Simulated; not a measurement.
# Relaxation around a Sr interstitial in SrO

A Sr interstitial in SrO, a crystal with space group Fm3̄m: charge state −1, in a supercell of 55 atoms whose total spin moment was set to 1 μB. The atoms were relaxed with r²SCAN.

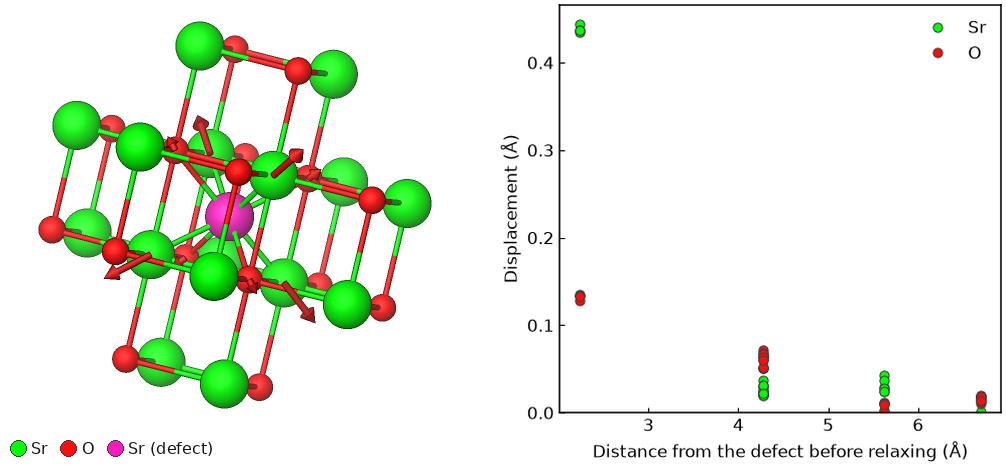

Left: the surroundings of the defect before relaxing, with arrows 3 times as long as the displacements. Right: how far each other atom moves.

The nearest neighbours of the Sr atom are four Sr and four O. Their distance from it grows from 2.23 to 2.51 Å on average. They don't all do so alike: afterwards they lie between 2.33 and 2.68 Å away. The largest displacement of another atom is 0.44 Å; beyond 5.5 Å, half the shortest distance between a defect and its periodic image, no atom moves by more than 0.05 Å.

Run time: 9.3 min on 8 threads of Arm Neoverse N1, shared host (relaxation of atoms, r2SCAN, spin-polarised, Sr28O27, 55 atoms, charge -1, k-mesh 1×1×1, cutoff 500 eV).
